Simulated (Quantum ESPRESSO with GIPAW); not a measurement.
# ¹⁹F MAS NMR of BaYF₅ from first principles

BaYF₅ (space group P4/mmm, No. 123). The magnetic shielding tensors come from a GIPAW calculation (PBEsol, Quantum ESPRESSO), after the atoms had been relaxed in the given cell. A straight line, fitted to 14 measured shifts of other solids with a scatter of 7.1 ppm, turns shielding into shift; the zero is CFCl₃. The spectrum is drawn from the tensors for spinning at 40 kHz in 9.4 T, with lines 2.0 ppm wide; couplings between nuclei are left out.

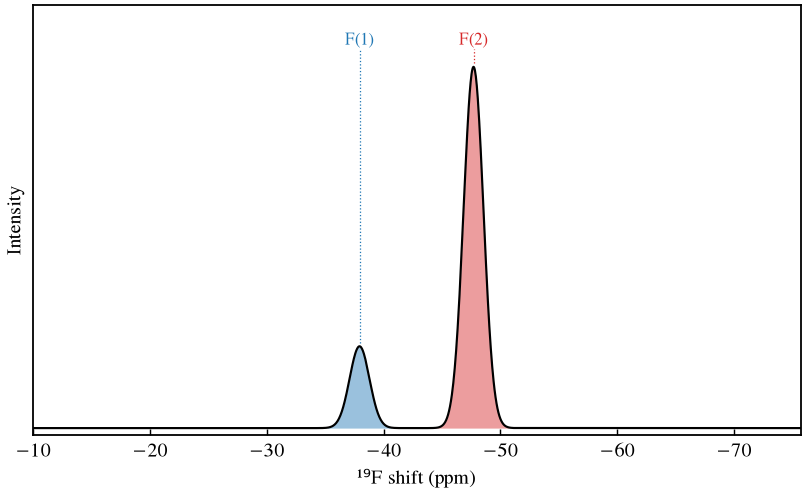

| site | neighbours | atoms in the computed cell | shift (ppm) |
| --- | --- | --- | --- |
| F(1) | four Ba at 2.76 Å | 1 | −37.9 |
| F(2) | two Y and two Ba at 2.32 to 2.90 Å | 4 | −47.7 |

The areas stand as 1 : 4, as the numbers of atoms on the sites do. The scale runs to the left, so the line farthest to the right belongs to the most shielded site, F(2). Spinning sidebands, none over 2 % of the strongest line, lie outside the window. Whether BaYF₅ takes this structure at room conditions isn't tested here.

Wall times in the study that this comes from, which may hold more runs than are used here (PBEsol, BaYF5, 7 atoms, k-mesh 4×4×2, cutoff 55 Ry), all on 4 MPI ranks of Arm Neoverse V2, shared host:

| program | run | wall time |
| --- | --- | --- |
| Quantum ESPRESSO's pw.x | SCF | 13 s |
| Quantum ESPRESSO's gipaw.x | NMR shieldings | 43 s |

Each time is that of one step. Some steps read the files of earlier runs, which need not all be listed here.

[This study's Quantum ESPRESSO runs used a patched development version (8.0dev).]
